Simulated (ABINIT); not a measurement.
# Run report: TiPt3, phonon calculation (part 1 of 2)

The run: phonon calculation of TiPt3 (Pm-3m, 4 atoms in the cell). Method and program: Kohn-Sham DFT of a periodic cell, LDA, HGH LDA, no spin polarisation (ABINIT 10.8.3).

The structure derives from an entry of the Crystallography Open Database.

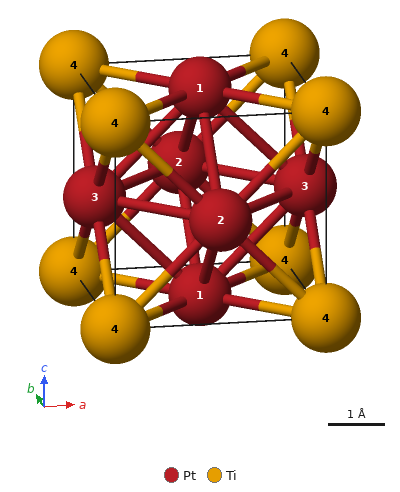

*The structure as given in the input (ball-and-stick view of the cell of the calculation, seen slightly off an axis; atoms are numbered from 1 in the order of the input). An atom can appear more than once, as a periodic image.*

Results in brief

| quantity | value |
| --- | --- |
| outcome | converged |
| space group (tolerance 0.01 Å) | Pm-3m (221) |
| electrons treated | 34 |
| free energy | −2248.7135 eV |
| Fermi energy | 2.546 eV |
| gap on the k-point mesh | none (metallic) |
| pressure | 0.15 GPa |
| largest force (length of the vector) | under 0.001 eV/Å |
| hardware | 1 thread of Arm Neoverse V1, 24 GiB of memory available, shared host |
| wall time | 25 min |
| peak memory | 0.72 GiB |

Spin–orbit coupling is left out, which matters for Pt.

Input file
```
# Datasets
ndtset 2

# Pseudopotentials
pp_dirpath "./"
pseudos "Pt.hgh, Ti.hgh"

# Structure
acell 3*1.0
rprim
     7.3694095468     0.0000000000     0.0000000000
     0.0000000000     7.3694095468     0.0000000000
     0.0000000000     0.0000000000     7.3694095468
ntypat 2
znucl 78 22
natom 4
typat 1 1 1 2
chkprim 0
chksymtnons 0
tolsym 1.0e-6
xred
            1/2            1/2            0.0
            1/2            0.0            1/2
            0.0            1/2            1/2
            0.0            0.0            0.0

# Plane-wave basis
ecut 1034.032677 eV
ecutsm 0.5

# k points
ngkpt 8 8 8
nshiftk 1
shiftk 0.0 0.0 0.0

# Exchange and correlation
ixc 7

# Bands and occupations
nband 25
occopt 7
tsmear 0.136 eV

# SCF cycle
nstep 80

# Output
prteig 0
prtebands 0
prtwf 0
prtden 0
prtpot 0

# Dataset 1: ground state
kptopt1 1
tolvrs1 1.0e-15
prtwf1 1
tolwfr1 1.0e-14
nbdbuf1 4
nline1 6

# Dataset 2: response at q = 0 to atomic displacements
rfphon2 1
rfatpol2 1 4
rfdir2 1 1 1
getwfk2 1
kptopt2 2
nqpt2 1
qpt2 0.0 0.0 0.0
tolvrs2 1.0e-8
```

File mrgddb.in
```
merged_DDB
TiPt3
2
runo_DS1_DDB
runo_DS2_DDB
```

File anaddb.abi
```
ddb_filepath "merged_DDB"
output_file "anaddb.abo"
outdata_prefix "ana"
asr 2
chneut 0
dipdip 0
dieflag 0
enunit 0
eivec 0
nph1l 1
qph1l 0.0 0.0 0.0 1.0
```

Run as:
```bash
abinit run.abi > log 2>&1
mrgddb < mrgddb.in > mrgddb.log 2>&1
anaddb anaddb.abi > anaddb.log 2>&1
```

Output
```
.Version 10.8.3 of ABINIT
 DATASET    1 : space group Pm -3 m (#221); Bravais cP (primitive cubic)
================================================================================
 Values of the parameters that define the memory need for DATASET  1.
     intxc =       0    ionmov =       0      iscf =       7    lmnmax =       6
     lnmax =       6     mgfft =      45  mpssoang =       3    mqgrid =    3001
     natom =       4  nloc_mem =       1    nspden =       1   nspinor =       1
    nsppol =       1      nsym =      48    n1xccc =       0    ntypat =       2
    occopt =       7   xclevel =       1
       mpw =        4504          nfft =       91125          nkpt =          35
================================================================================
================================================================================

 DATASET    2 : space group Pm -3 m (#221); Bravais cP (primitive cubic)
================================================================================
 Values of the parameters that define the memory need for DATASET  2 (RF).
     intxc =       0      iscf =       7    lmnmax =       6     lnmax =       6
     mgfft =      45  mpssoang =       3    mqgrid =    3001     natom =       4
  nloc_mem =       1    nspden =       1   nspinor =       1    nsppol =       1
      nsym =      48    n1xccc =       0    ntypat =       2    occopt =       7
   xclevel =       1
      nfft =       91125          nkpt =         260
================================================================================
================================================================================

--------------------------------------------------------------------------------
------------- Echo of variables that govern the present computation ------------
--------------------------------------------------------------------------------
 -outvars: echo values of preprocessed input variables --------
            acell      1.0000000000E+00  1.0000000000E+00  1.0000000000E+00 Bohr
              amu      1.95080000E+02  4.78800000E+01
          chkprim           0
      chksymtnons           0
             ecut      3.80000000E+01 Hartree
           ecutsm      5.00000000E-01 Hartree
           getwfk1          0
           getwfk2          1
                       outvar_i_n : Printing only first  50 k-points.
              ixc           7
           jdtset        1    2
                       outvar_i_n : Printing only first  50 k-points.
           kptopt1          1
           kptopt2          2
         kptrlatt        8    0    0      0    8    0      0    0    8
          kptrlen      5.89552764E+01
            natom           4
            nband1         25
            nband2         25
           nbdbuf1          4
           nbdbuf2          2
           ndtset           2
            ngfft          45      45      45
             nkpt1         35
             nkpt2        260
            nline1          6
            nline2          4
             nqpt1          0
             nqpt2          1
            nstep          80
             nsym          48
           ntypat           2
                       prtocc : prtvol=0, do not print more k-points.
           occopt           7
        optdriver1          0
        optdriver2          1
           prtden           0
        prtebands           0
           prteig           0
            prtwf1          1
            prtwf2          0
           rfphon1          0
           rfphon2          1
            rprim      7.3694095468E+00  0.0000000000E+00  0.0000000000E+00
                       0.0000000000E+00  7.3694095468E+00  0.0000000000E+00
                       0.0000000000E+00  0.0000000000E+00  7.3694095468E+00
          spgroup         221
           tolsym      1.00000000E-06
           tolvrs1     1.00000000E-15
           tolvrs2     1.00000000E-08
           tolwfr1     1.00000000E-14
           tolwfr2     0.00000000E+00
           tsmear      4.99790782E-03 Hartree
            typat      1  1  1  2
                       outvars : Printing only first  50 k-points.
           xangst      1.9498617937E+00  1.9498617937E+00  0.0000000000E+00
                       1.9498617937E+00  0.0000000000E+00  1.9498617937E+00
                       0.0000000000E+00  1.9498617937E+00  1.9498617937E+00
                       0.0000000000E+00  0.0000000000E+00  0.0000000000E+00
            xcart      3.6847047734E+00  3.6847047734E+00  0.0000000000E+00
                       3.6847047734E+00  0.0000000000E+00  3.6847047734E+00
                       0.0000000000E+00  3.6847047734E+00  3.6847047734E+00
                       0.0000000000E+00  0.0000000000E+00  0.0000000000E+00
             xred      5.0000000000E-01  5.0000000000E-01  0.0000000000E+00
                       5.0000000000E-01  0.0000000000E+00  5.0000000000E-01
                       0.0000000000E+00  5.0000000000E-01  5.0000000000E-01
                       0.0000000000E+00  0.0000000000E+00  0.0000000000E+00
            znucl       78.00000   22.00000

================================================================================

 chkinp: Checking input parameters for consistency, jdtset=   1.

 chkinp: Checking input parameters for consistency, jdtset=   2.

================================================================================
== DATASET  1 ==================================================================

--- !DatasetInfo
iteration_state: {dtset: 1, }
dimensions: {natom: 4, nkpt: 35, mband: 25, nsppol: 1, nspinor: 1, nspden: 1, mpw: 4504, }
cutoff_energies: {ecut:  38.0, pawecutdg:  -1.0, }
electrons: {nelect:   3.40000000E+01, charge:   0.00000000E+00, occopt:   7.00000000E+00, tsmear:   4.99790782E-03, }
meta: {optdriver: 0, ionmov: 0, optcell: 0, iscf: 7, paral_kgb: 0, }
...

 Exchange-correlation functional for the present dataset will be:
  LDA: Perdew-Wang 92 LSD fit to Ceperley-Alder data - ixc=7
  J.P.Perdew and Y.Wang, PRB 45, 13244 (1992)

 Real(R)+Recip(G) space primitive vectors, cartesian coordinates (Bohr,Bohr^-1):
 R(1)=  7.3694095  0.0000000  0.0000000  G(1)=  0.1356961  0.0000000  0.0000000
 R(2)=  0.0000000  7.3694095  0.0000000  G(2)=  0.0000000  0.1356961  0.0000000
 R(3)=  0.0000000  0.0000000  7.3694095  G(3)=  0.0000000  0.0000000  0.1356961
 Unit cell volume ucvol=  4.0021935E+02 bohr^3
 Angles (23,13,12)=  9.00000000E+01  9.00000000E+01  9.00000000E+01 degrees

 getcut: wavevector=  0.0000  0.0000  0.0000  ngfft=  45  45  45
         ecut(hartree)=     38.000   => boxcut(ratio)=   2.15161

--- Pseudopotential description ------------------------------------------------
- pspini: atom type   1  psp file is ./Pt.hgh
  78.00000  10.00000     10605                znucl, zion, pspdat
    3    1    2    0      2001   0.00000      pspcod,pspxc,lmax,lloc,mmax,r2well

 pspatm : COMMENT -
  the projectors are not normalized,
  so that the KB energies are not consistent with
  definition in PRB44, 8503 (1991).
  However, this does not influence the results obtained hereafter.

- pspini: atom type   2  psp file is ./Ti.hgh
  22.00000   4.00000     10605                znucl, zion, pspdat
    3    1    2    0      2001   0.00000      pspcod,pspxc,lmax,lloc,mmax,r2well

 pspatm : COMMENT -
  the projectors are not normalized,
  so that the KB energies are not consistent with
  definition in PRB44, 8503 (1991).
  However, this does not influence the results obtained hereafter.

   7.01567162E+03                                ecore*ucvol(ha*bohr**3)
--------------------------------------------------------------------------------

================================================================================

--- !BeginCycle
iteration_state: {dtset: 1, }
solver: {iscf: 7, nstep: 80, nline: 6, wfoptalg: 0, }
tolerances: {tolwfr: 1.00E-14, tolvrs: 1.00E-15, }
...

     iter   Etot(hartree)      deltaE(h)  residm     vres2
 ETOT  1  -80.583005063865    -8.058E+01 4.028E-02 1.092E+04
 ETOT  2  -68.265845392025     1.232E+01 7.824E-03 9.176E+04
 ETOT  3  -82.359802398381    -1.409E+01 5.389E-02 1.978E+03
 ETOT  4  -82.462295805502    -1.025E-01 1.279E-03 1.087E+03
 ETOT  5  -82.601042724735    -1.387E-01 7.185E-04 2.072E+02
 ETOT  6  -82.631584457675    -3.054E-02 1.001E-04 3.674E+01
 ETOT  7  -82.608230721108     2.335E-02 2.485E-04 1.697E+02
 ETOT  8  -82.633670201846    -2.544E-02 1.776E-04 3.112E+01
 ETOT  9  -82.638591622452    -4.921E-03 1.220E-05 6.017E-01
 ETOT 10  -82.638517751362     7.387E-05 4.288E-08 1.069E+00
 ETOT 11  -82.638694289941    -1.765E-04 7.688E-07 1.283E-02
 ETOT 12  -82.638696409758    -2.120E-06 5.918E-09 8.445E-05
 ETOT 13  -82.638696423425    -1.367E-08 3.721E-11 4.442E-06
 ETOT 14  -82.638696424177    -7.519E-10 2.420E-12 9.748E-09
 ETOT 15  -82.638696424181    -3.268E-12 1.580E-14 5.039E-12
 ETOT 16  -82.638696424179     1.393E-12 9.180E-15 4.809E-13
 ETOT 17  -82.638696424180    -6.963E-13 9.284E-15 6.785E-15
 ETOT 18  -82.638696424181    -1.435E-12 9.256E-15 2.322E-17

 At SCF step   18  max residual=  9.26E-15 < tolwfr=  1.00E-14 AND vres2   =  2.32E-17 < tolvrs=  1.00E-15 =>converged.

 Cartesian components of stress tensor (hartree/bohr^3)
  sigma(1 1)= -5.24980318E-06  sigma(3 2)=  0.00000000E+00
  sigma(2 2)= -5.24980318E-06  sigma(3 1)=  0.00000000E+00
  sigma(3 3)= -5.24980318E-06  sigma(2 1)=  0.00000000E+00

--- !ResultsGS
iteration_state: {dtset: 1, }
comment   : Summary of ground state results
lattice_vectors:
- [  7.3694095,   0.0000000,   0.0000000, ]
- [  0.0000000,   7.3694095,   0.0000000, ]
- [  0.0000000,   0.0000000,   7.3694095, ]
lattice_lengths: [   7.36941,    7.36941,    7.36941, ]
lattice_angles: [ 90.000,  90.000,  90.000, ] # degrees, (23, 13, 12)
lattice_volume:   4.0021935E+02
convergence: {deltae: -1.435E-12, res2:  2.322E-17, residm:  9.256E-15, diffor: null, }
etotal    :  -8.26386964E+01
entropy   :   0.00000000E+00
fermie    :   9.35547346E-02
cartesian_stress_tensor: # hartree/bohr^3
- [ -5.24980318E-06,   0.00000000E+00,   0.00000000E+00, ]
- [  0.00000000E+00,  -5.24980318E-06,   0.00000000E+00, ]
- [  0.00000000E+00,   0.00000000E+00,  -5.24980318E-06, ]
pressure_GPa:   1.5445E-01
xred      :
- [  5.0000E-01,   5.0000E-01,   0.0000E+00, Pt]
- [  5.0000E-01,   0.0000E+00,   5.0000E-01, Pt]
- [  0.0000E+00,   5.0000E-01,   5.0000E-01, Pt]
- [  0.0000E+00,   0.0000E+00,   0.0000E+00, Ti]
cartesian_forces: # hartree/bohr
- [ -0.00000000E+00,  -0.00000000E+00,  -0.00000000E+00, ]
- [ -0.00000000E+00,  -0.00000000E+00,  -0.00000000E+00, ]
- [ -0.00000000E+00,  -0.00000000E+00,  -0.00000000E+00, ]
- [ -0.00000000E+00,  -0.00000000E+00,  -0.00000000E+00, ]
force_length_stats: {min:   0.00000000E+00, max:   0.00000000E+00, mean:   0.00000000E+00, }
...

 Integrated electronic density in atomic spheres:
 ------------------------------------------------
 Atom  Sphere_radius  Integrated_density
    1        2.00000          6.66650843
    2        2.00000          6.66650843
    3        2.00000          6.66650843
    4        2.00000          1.71980991
================================================================================

 ----iterations are completed or convergence reached----

 Mean square residual over all n,k,spin=   17.271E-16; max=  92.565E-16
 reduced coordinates (array xred) for    4 atoms
       0.500000000000      0.500000000000      0.000000000000
       0.500000000000      0.000000000000      0.500000000000
       0.000000000000      0.500000000000      0.500000000000
       0.000000000000      0.000000000000      0.000000000000
 rms dE/dt=  0.0000E+00; max dE/dt=  0.0000E+00; dE/dt below (all hartree)
    1       0.000000000000      0.000000000000      0.000000000000
    2       0.000000000000      0.000000000000      0.000000000000
    3       0.000000000000      0.000000000000      0.000000000000
    4       0.000000000000      0.000000000000      0.000000000000

 cartesian coordinates (angstrom) at end:
    1      1.94986179366597     1.94986179366597     0.00000000000000
    2      1.94986179366597     0.00000000000000     1.94986179366597
    3      0.00000000000000     1.94986179366597     1.94986179366597
    4      0.00000000000000     0.00000000000000     0.00000000000000

 cartesian forces (hartree/bohr) at end:
    1     -0.00000000000000    -0.00000000000000    -0.00000000000000
    2     -0.00000000000000    -0.00000000000000    -0.00000000000000
    3     -0.00000000000000    -0.00000000000000    -0.00000000000000
    4     -0.00000000000000    -0.00000000000000    -0.00000000000000
 frms,max,avg= 0.0000000E+00 0.0000000E+00   0.000E+00  0.000E+00  0.000E+00 h/b

 cartesian forces (eV/Angstrom) at end:
    1     -0.00000000000000    -0.00000000000000    -0.00000000000000
    2     -0.00000000000000    -0.00000000000000    -0.00000000000000
    3     -0.00000000000000    -0.00000000000000    -0.00000000000000
    4     -0.00000000000000    -0.00000000000000    -0.00000000000000
 frms,max,avg= 0.0000000E+00 0.0000000E+00   0.000E+00  0.000E+00  0.000E+00 e/A
 length scales=  1.000000000000  1.000000000000  1.000000000000 bohr
              =  0.529177210544  0.529177210544  0.529177210544 angstroms
 Fermi (or HOMO) energy (hartree) =   0.09355   Average Vxc (hartree)=  -0.45973
 Eigenvalues (hartree) for nkpt=  35  k points:
 kpt#   1, nband= 25, wtk=  0.00195, kpt=  0.0000  0.0000  0.0000 (reduced coord)
  -0.28557   -0.18118   -0.16427   -0.16427   -0.15502   -0.15502   -0.15502   -0.04114
  -0.04114   -0.04114    0.02940    0.02940    0.07462    0.09567    0.09567    0.09567
   0.15137    0.15137    0.15284    0.15284    0.15284    0.16852    0.16852    0.16852
   0.41163
      occupation numbers for kpt#   1
   2.00000    2.00000    2.00000    2.00000    2.00000    2.00000    2.00000    2.00000
   2.00000    2.00000    2.00000    2.00000    2.00000    0.54982    0.54982    0.54982
   0.00000    0.00000    0.00000    0.00000    0.00000    0.00000    0.00000    0.00000
   0.00000
 prteigrs : prtvol=0 or 1, do not print more k-points.

--- !EnergyTerms
iteration_state     : {dtset: 1, }
comment             : Components of total free energy in Hartree
kinetic             :  6.33751391828689E+01
hartree             :  8.57479768403639E+00
xc                  : -1.47369787335446E+01
Ewald energy        : -9.40308773187250E+01
psp_core            :  1.75295664598250E+01
local_psp           : -1.59037951796888E+01
non_local_psp       : -4.74460396414861E+01
internal            : -8.26381875467142E+01
'-kT*entropy'       : -5.08877467041252E-04
total_energy        : -8.26386964241813E+01
total_energy_eV     : -2.24871348726277E+03
band_energy         : -2.10463195507596E+00
...

 Cartesian components of stress tensor (hartree/bohr^3)
  sigma(1 1)= -5.24980318E-06  sigma(3 2)=  0.00000000E+00
  sigma(2 2)= -5.24980318E-06  sigma(3 1)=  0.00000000E+00
  sigma(3 3)= -5.24980318E-06  sigma(2 1)=  0.00000000E+00
```
